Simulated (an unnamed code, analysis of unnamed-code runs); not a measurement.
# SrAl2S4 (Cccm): the host for defect calculations, part 3 of 3

Aim: the runs on the perfect crystal SrAl2S4 (Cccm) that a defect calculation needs first.

unnamed code; plane-wave PAW DFT, LDA; relaxation of the host's cell and atoms (the session's first sound run).

So far: The starting structure; Host cell relaxation; Primitive cell on a dense mesh; Self-consistent run; Defect free supercell relaxed from its symmetric sites.

### 6. Defect free supercell relaxed from displaced atoms

This step: plane-wave PAW DFT, LDA; relaxation of the defect-free supercell from random displacements, a test of the host's stability (unnamed code).

Contents of pristine.rattled/input.yaml:

```yaml
crystal:
  lattice:
    - [0.0, 10.2110207552, 10.2684208001]
    - [5.8736582894, 0.0, 10.2684208001]
    - [5.8736582894, 10.2110207552, 0.0]
  atoms:
    - { symbol: Sr, position: [0.375, 0.875, 0.125] }
    - { symbol: Sr, position: [0.375, 0.875, 0.625] }
    - { symbol: Sr, position: [0.875, 0.375, 0.125] }
    - { symbol: Sr, position: [0.875, 0.375, 0.625] }
    - { symbol: Sr, position: [0.125, 0.625, 0.375] }
    - { symbol: Sr, position: [0.125, 0.625, 0.875] }
    - { symbol: Sr, position: [0.625, 0.125, 0.375] }
    - { symbol: Sr, position: [0.625, 0.125, 0.875] }
    - { symbol: Al, position: [0.1183264546, 0.8816735454, 0.1196462806] }
    - { symbol: Al, position: [0.1183264546, 0.8816735454, 0.6196462806] }
    - { symbol: Al, position: [0.6183264546, 0.3816735454, 0.1196462806] }
    - { symbol: Al, position: [0.6183264546, 0.3816735454, 0.6196462806] }
    - { symbol: Al, position: [0.3816735454, 0.6183264546, 0.3803537194] }
    - { symbol: Al, position: [0.3816735454, 0.6183264546, 0.8803537194] }
    - { symbol: Al, position: [0.8816735454, 0.1183264546, 0.3803537194] }
    - { symbol: Al, position: [0.8816735454, 0.1183264546, 0.8803537194] }
    - { symbol: Al, position: [0.3696462806, 0.1303537194, 0.3683264546] }
    - { symbol: Al, position: [0.3696462806, 0.1303537194, 0.8683264546] }
    - { symbol: Al, position: [0.8696462806, 0.6303537194, 0.3683264546] }
    - { symbol: Al, position: [0.8696462806, 0.6303537194, 0.8683264546] }
    - { symbol: Al, position: [0.1303537194, 0.3696462806, 0.1316735454] }
    - { symbol: Al, position: [0.1303537194, 0.3696462806, 0.6316735454] }
    - { symbol: Al, position: [0.6303537194, 0.8696462806, 0.1316735454] }
    - { symbol: Al, position: [0.6303537194, 0.8696462806, 0.6316735454] }
    - { symbol: S, position: [0.3243629344, 0.6756370656, 0.0918322127] }
    - { symbol: S, position: [0.3243629344, 0.6756370656, 0.5918322127] }
    - { symbol: S, position: [0.8243629344, 0.1756370656, 0.0918322127] }
    - { symbol: S, position: [0.8243629344, 0.1756370656, 0.5918322127] }
    - { symbol: S, position: [0.1756370656, 0.8243629344, 0.4081677873] }
    - { symbol: S, position: [0.1756370656, 0.8243629344, 0.9081677873] }
    - { symbol: S, position: [0.6756370656, 0.3243629344, 0.4081677873] }
    - { symbol: S, position: [0.6756370656, 0.3243629344, 0.9081677873] }
    - { symbol: S, position: [0.3418322127, 0.1581677873, 0.0743629344] }
    - { symbol: S, position: [0.3418322127, 0.1581677873, 0.5743629344] }
    - { symbol: S, position: [0.8418322127, 0.6581677873, 0.0743629344] }
    - { symbol: S, position: [0.8418322127, 0.6581677873, 0.5743629344] }
    - { symbol: S, position: [0.1581677873, 0.3418322127, 0.4256370656] }
    - { symbol: S, position: [0.1581677873, 0.3418322127, 0.9256370656] }
    - { symbol: S, position: [0.6581677873, 0.8418322127, 0.4256370656] }
    - { symbol: S, position: [0.6581677873, 0.8418322127, 0.9256370656] }
    - { symbol: S, position: [0.4166981011, 0.9166981011, 0.3333018989] }
    - { symbol: S, position: [0.4166981011, 0.9166981011, 0.8333018989] }
    - { symbol: S, position: [0.9166981011, 0.4166981011, 0.3333018989] }
    - { symbol: S, position: [0.9166981011, 0.4166981011, 0.8333018989] }
    - { symbol: S, position: [0.0833018989, 0.0833018989, 0.1666981011] }
    - { symbol: S, position: [0.0833018989, 0.0833018989, 0.6666981011] }
    - { symbol: S, position: [0.5833018989, 0.5833018989, 0.1666981011] }
    - { symbol: S, position: [0.5833018989, 0.5833018989, 0.6666981011] }
    - { symbol: S, position: [0.0833018989, 0.5833018989, 0.1666981011] }
    - { symbol: S, position: [0.0833018989, 0.5833018989, 0.6666981011] }
    - { symbol: S, position: [0.5833018989, 0.0833018989, 0.1666981011] }
    - { symbol: S, position: [0.5833018989, 0.0833018989, 0.6666981011] }
    - { symbol: S, position: [0.4166981011, 0.4166981011, 0.3333018989] }
    - { symbol: S, position: [0.4166981011, 0.4166981011, 0.8333018989] }
    - { symbol: S, position: [0.9166981011, 0.9166981011, 0.3333018989] }
    - { symbol: S, position: [0.9166981011, 0.9166981011, 0.8333018989] }
basis:
  ecutwfc: 420
  xc_grid: 2
hamiltonian:
  xc: lda
kpoints:
  mp_grid: { grid: [1, 1, 1] }
scf:
  occupations: { method: fermi_dirac, width: 0.01 }
  max_iter: 80
output:
  forces: true
relax:
  f_tol: 0.01
  max_steps: 120
  random_displacement: { amplitude: 0.08, seed: 57 }
checkpoint:
  write: "../pristine.rattled.run"
  compress: false
  write_wavefunctions: false
  write_every: 100000
```

Launch:

```sh
$ dft run input.yaml --threads 4 --pin off --max-ram 7536MiB --backend cpu --events-out ev --progress --plain --runs-dir out
```

Numbers of over 12 decimals in the logs are rounded to 6 here.

The program printed:

```text
[...]
Crystal: 56 atoms, lattice volume = 1231.719 Å³
Basis set: ecut = 420 eV, 24079 PW (Γ), exchange–correlation on 200×160×160 points (8 copies of the dense FFT grid, shifted against one another)
Bands: 216, of which v1, the nominal top of the filled ones, is band 160 counted from 1 (159 counted from 0)
Symmetry: 1 space group operations
k-points: 1
[...]
SCF iter   1: F=—  HF=-63668.286965 eV  |F-HF|=—  |Δ(HF+E_count)|=         —  Δρ=5.14e-3  dr2=3.13e-1  ethr=1.77e-3  ⟨swp⟩=8.0  Hψ=1162  notcnv=0  defer=38
[...]
SCF iter   6: F=-63668.188108 eV  HF=-63668.188108 eV  |F-HF|=2.06e-7  |Δ(HF+E_count)|=   3.93e-6  Δρ=8.15e-6  dr2=2.22e-6  ethr=7.81e-10  ⟨swp⟩=4.0  Hψ=692  notcnv=0
SCF 1 converged in 6 iterations: F = -63668.188108 eV  dr2 = 2.22e-6
[...]
relax step   1: F+E_penalty+E_count = -63668.18810821 eV  Δ(F+E_penalty+E_count) = +0.000e0 eV  max|allowed force component| = 1.519e0 eV/Å  Δτ_max = 0.0000 Å  (6 SCF iters, dr2 threshold 2.50e-6 eV, accepted)
[...]
relax step   2: F+E_penalty+E_count = -63669.13325920 eV  Δ(F+E_penalty+E_count) = -9.452e-1 eV  max|allowed force component| = 5.522e-1 eV/Å  Δτ_max = 0.1658 Å  (5 SCF iters, dr2 threshold 1.00e-4 eV, accepted)
relax step   3: F+E_penalty+E_count = -63669.44403501 eV  Δ(F+E_penalty+E_count) = -3.108e-1 eV  max|allowed force component| = 6.728e-2 eV/Å  Δτ_max = 0.1042 Å  (5 SCF iters, dr2 threshold 1.91e-5 eV, accepted)
relax step   4: F+E_penalty+E_count = -63669.44815548 eV  Δ(F+E_penalty+E_count) = -4.120e-3 eV  max|allowed force component| = 4.086e-3 eV/Å  Δτ_max = 0.0141 Å  (5 SCF iters, dr2 threshold 2.83e-7 eV, accepted)
[...]
SCF iter   2: F=-63669.448156 eV  HF=-63669.448156 eV  |F-HF|=6.33e-10  |Δ(HF+E_count)|=   1.28e-8  Δρ=1.72e-6  dr2=4.99e-8  ethr=3.13e-11  ⟨swp⟩=3.0  Hψ=618  notcnv=0
SCF 5 converged in 2 iterations: F = -63669.448156 eV  dr2 = 4.99e-8
relax step   5: F+E_penalty+E_count = -63669.44815553 eV  Δ(F+E_penalty+E_count) = -4.851e-8 eV  max|allowed force component| = 4.079e-3 eV/Å  Δτ_max = 0.0000 Å  (2 SCF iters, accepted)
SCF converged after 2 iterations
Free energy (F): -63669.448156 eV
[...]
Internal energy: -63669.448156 eV  (E = F + TS)
E sigma→0 (E₀):  -63669.448156 eV
Fermi energy:    6.468297 eV
[...]
--- Forces (eV/Å), atoms counted from 1 ---
  atom   1  Sr     0.00098497    -0.00189793     0.00178366
  atom   2  Sr     0.00058054     0.00011285    -0.00114591
  atom   3  Sr    -0.00130232    -0.00131676     0.00200125
  atom   4  Sr     0.00142419     0.00046852    -0.00095845
  atom   5  Sr     0.00207869    -0.00114293     0.00119108
  atom   6  Sr     0.00030752     0.00038713     0.00009341
  atom   7  Sr    -0.00020564     0.00079055     0.00110834
  atom   8  Sr    -0.00105480     0.00010297    -0.00064086
  atom   9  Al    -0.00142792     0.00021135     0.00093008
  atom  10  Al     0.00137501    -0.00132307    -0.00024819
  atom  11  Al     0.00142693    -0.00093287     0.00407895
  atom  12  Al    -0.00157508    -0.00136881    -0.00114610
  atom  13  Al    -0.00144044    -0.00185704    -0.00139253
  atom  14  Al     0.00003322    -0.00011813     0.00066618
  atom  15  Al     0.00107892     0.00052637    -0.00058377
  atom  16  Al    -0.00095956    -0.00181550     0.00071765
  atom  17  Al     0.00122422     0.00063114    -0.00137301
  atom  18  Al    -0.00072882    -0.00035446     0.00022833
  atom  19  Al     0.00012195     0.00052656     0.00156535
  atom  20  Al    -0.00096016     0.00090442     0.00067401
  atom  21  Al     0.00089754     0.00130735     0.00030686
  atom  22  Al     0.00012239     0.00160003    -0.00230919
  atom  23  Al    -0.00051391    -0.00052849    -0.00138652
  atom  24  Al    -0.00018208     0.00129036     0.00131903
  atom  25  S     -0.00050446     0.00008227     0.00007384
  atom  26  S     -0.00027087    -0.00070800     0.00066310
  atom  27  S      0.00011909     0.00110464     0.00143055
  atom  28  S     -0.00116164     0.00044720    -0.00001153
  atom  29  S     -0.00015867     0.00028281    -0.00010336
  atom  30  S     -0.00033043    -0.00119290     0.00040341
  atom  31  S     -0.00102662     0.00069206    -0.00038632
  atom  32  S      0.00094632     0.00012541    -0.00035320
  atom  33  S     -0.00025127    -0.00174262    -0.00178675
  atom  34  S     -0.00058811     0.00287661     0.00101010
  atom  35  S      0.00142215     0.00231067    -0.00012958
  atom  36  S      0.00246816    -0.00086872    -0.00156887
  atom  37  S     -0.00081539    -0.00012931     0.00021444
  atom  38  S      0.00325739     0.00072896    -0.00029977
  atom  39  S     -0.00113519    -0.00118143     0.00195767
  atom  40  S      0.00052630     0.00269790     0.00010853
[...]
atom  45  S      0.00113015    -0.00081518    -0.00308549
  atom  46  S     -0.00114598    -0.00027423    -0.00087230
  atom  47  S      0.00177570     0.00124095    -0.00134937
  atom  48  S     -0.00212476    -0.00041238    -0.00210224
  atom  49  S     -0.00274035     0.00009935    -0.00106703
  atom  50  S     -0.00121884     0.00237055     0.00193501
  atom  51  S      0.00025534    -0.00036138     0.00272717
  atom  52  S      0.00166096    -0.00127180     0.00199609
  atom  53  S     -0.00023612     0.00020000    -0.00374161
  atom  54  S     -0.00059915    -0.00081886    -0.00023825
  atom  55  S      0.00065940    -0.00194552    -0.00233966
  atom  56  S      0.00099505    -0.00196898    -0.00048319
  max |Σ_I F_I| component: 5.57e-5 eV/Å
--- Relaxed structure (5 steps of the walk, 5 accepted, 0 SCFs on fresh bases) ---
  F+E_penalty+E_count = -63669.44815553 eV   max|allowed force component| = 4.079e-3 eV/Å
  atoms:
    - { symbol: Sr, position: [0.375173, 0.875544, 0.125045] }
    - { symbol: Sr, position: [0.375135, 0.875641, 0.625045] }
    - { symbol: Sr, position: [0.875153, 0.375544, 0.125010] }
    - { symbol: Sr, position: [0.875260, 0.375503, 0.624909] }
    - { symbol: Sr, position: [0.125263, 0.625502, 0.374909] }
    - { symbol: Sr, position: [0.125188, 0.625521, 0.874936] }
    - { symbol: Sr, position: [0.625094, 0.125579, 0.375142] }
    - { symbol: Sr, position: [0.625201, 0.125600, 0.875000] }
    - { symbol: Al, position: [0.118658, 0.882112, 0.119768] }
    - { symbol: Al, position: [0.118786, 0.882012, 0.619730] }
    - { symbol: Al, position: [0.618688, 0.381950, 0.119763] }
    - { symbol: Al, position: [0.618687, 0.382170, 0.619769] }
    - { symbol: Al, position: [0.381764, 0.619104, 0.380262] }
    - { symbol: Al, position: [0.381623, 0.619128, 0.880351] }
    - { symbol: Al, position: [0.881678, 0.119180, 0.380266] }
    - { symbol: Al, position: [0.881709, 0.118999, 0.880354] }
    - { symbol: Al, position: [0.369890, 0.130887, 0.368439] }
    - { symbol: Al, position: [0.369932, 0.130834, 0.868564] }
    - { symbol: Al, position: [0.869810, 0.630871, 0.368531] }
    - { symbol: Al, position: [0.869725, 0.630885, 0.868486] }
    - { symbol: Al, position: [0.130415, 0.370368, 0.131423] }
    - { symbol: Al, position: [0.130358, 0.370397, 0.631409] }
    - { symbol: Al, position: [0.630430, 0.870289, 0.131448] }
    - { symbol: Al, position: [0.630447, 0.870204, 0.631567] }
    - { symbol: S, position: [0.324616, 0.676132, 0.091793] }
    - { symbol: S, position: [0.324744, 0.676046, 0.591742] }
    - { symbol: S, position: [0.824605, 0.176018, 0.091854] }
    - { symbol: S, position: [0.824646, 0.176165, 0.591744] }
    - { symbol: S, position: [0.175757, 0.825025, 0.408301] }
    - { symbol: S, position: [0.175668, 0.825050, 0.908335] }
    - { symbol: S, position: [0.675657, 0.325134, 0.408338] }
    - { symbol: S, position: [0.675783, 0.324945, 0.908264] }
    - { symbol: S, position: [0.341866, 0.158969, 0.074527] }
    - { symbol: S, position: [0.341782, 0.158949, 0.574454] }
    - { symbol: S, position: [0.841883, 0.658797, 0.074355] }
    - { symbol: S, position: [0.841991, 0.658774, 0.574386] }
    - { symbol: S, position: [0.158455, 0.342322, 0.425401] }
    - { symbol: S, position: [0.158519, 0.342234, 0.925415] }
    - { symbol: S, position: [0.658318, 0.842326, 0.425658] }
    - { symbol: S, position: [0.658317, 0.842404, 0.925509] }
    - { symbol: S, position: [0.416859, 0.917371, 0.333237] }
    - { symbol: S, position: [0.416873, 0.917337, 0.833343] }
    - { symbol: S, position: [0.916895, 0.417320, 0.333233] }
    - { symbol: S, position: [0.916852, 0.417291, 0.833188] }
    - { symbol: S, position: [0.083491, 0.083864, 0.166705] }
    - { symbol: S, position: [0.083445, 0.083826, 0.666822] }
    - { symbol: S, position: [0.583526, 0.583747, 0.166604] }
    - { symbol: S, position: [0.583400, 0.583941, 0.666867] }
    - { symbol: S, position: [0.083268, 0.583989, 0.166744] }
    - { symbol: S, position: [0.083214, 0.583975, 0.666742] }
    - { symbol: S, position: [0.583487, 0.083759, 0.166735] }
    - { symbol: S, position: [0.583516, 0.083696, 0.666768] }
    - { symbol: S, position: [0.416904, 0.417364, 0.333350] }
    - { symbol: S, position: [0.416940, 0.417336, 0.833285] }
    - { symbol: S, position: [0.916937, 0.917375, 0.333342] }
    - { symbol: S, position: [0.917022, 0.917222, 0.833250] }
```

Wall time 12 s (4 threads of Intel Xeon 6975P-C (Granite Rapids), shared host); peak memory 1.2 GiB; 40 s of CPU time.

Relaxation path:

| step | energy less that of the first step (eV) | largest force component (eV/Å) |
| --- | --- | --- |
| 1 | 0.0000 | 1.5191 |
| 2 | -0.9452 | 0.5522 |
| 3 | -1.2559 | 0.0673 |
| 4 | -1.2600 | 0.0041 |
| 5 | -1.2600 | 0.0041 |

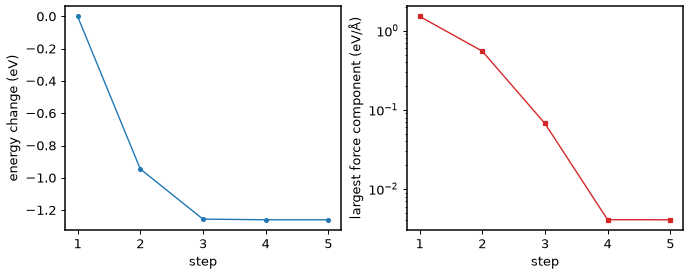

Energy and largest force along the relaxation.

The relaxation ends 23 meV an atom lower than the displaced start, with a largest force component of 0.0041 eV/Å.

### 7. Summary of results

| Quantity | Value |
| --- | --- |
| primitive cell vectors, lengths | 5.890, 5.890, 10.268 Å |
| supercell relaxed in its symmetry less the displaced and relaxed one | 0.000 eV |
| energy an atom at the zone centre alone less that on the dense mesh | 0.005 eV |

In words: Step 2: The cell shrank by 7.0 % in volume. Step 2: First to last step the energy falls by 0.217 eV, across changes of basis; the largest move, 0.06 Å, is that of S13 and 7 other atoms alike. Step 6: The energy fell by 1.260 eV from the randomly displaced start; the atoms end within 0.005 Å of the sites as typed, once the mean shift is taken out. The displaced cell ends within 0.01 eV of the symmetric one relaxed in its symmetry, so no lower structure shows in this supercell. All at zero temperature.

[Logs are printed without paths, hosts, clocks, repeated set-up lines and the standing remarks that a program may print on its own settings, such as how far it seeks lower states.]

[Hosts, paths, dates, database ids (printed as entryN), source tags and the programs' standing remarks are cut or masked in the printed files.]

[Runs of the host that timed out are not shown.]

[For some hosts the program warned that the k-mesh of the response run may be too coarse for force constants and the static dielectric constant; such warnings are not always shown.]
